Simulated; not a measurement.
# B on the N site in Si₃N₄: how the atoms around it move

B on the N site in Si₃N₄, a crystal with space group P6₃/m: neutral, in a supercell of 126 atoms whose total spin moment was set to 2 μB. The atoms were relaxed with PBEsol.

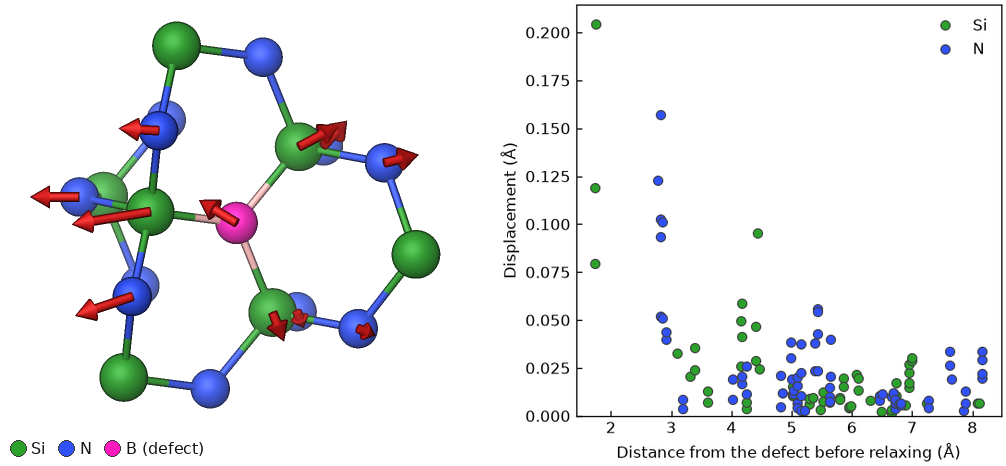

Left: the surroundings of the defect before relaxing, with arrows 7 times as long as the displacements. Right: how far each other atom moves.

The nearest neighbours of the B atom are three Si. Their distance from it grows from 1.74 to 1.87 Å on average. B itself leaves the site's centre by 0.12 Å. The largest displacement of another atom is 0.20 Å; beyond 4.4 Å, half the shortest distance between a defect and its periodic image, no atom moves by more than 0.10 Å.

Measured cost: 11 min on 4 threads of Arm Neoverse V1, shared host (relaxation of atoms, PBEsol, spin-polarised, Si54BN71, 126 atoms, k-mesh 1×1×1, cutoff 420 eV).
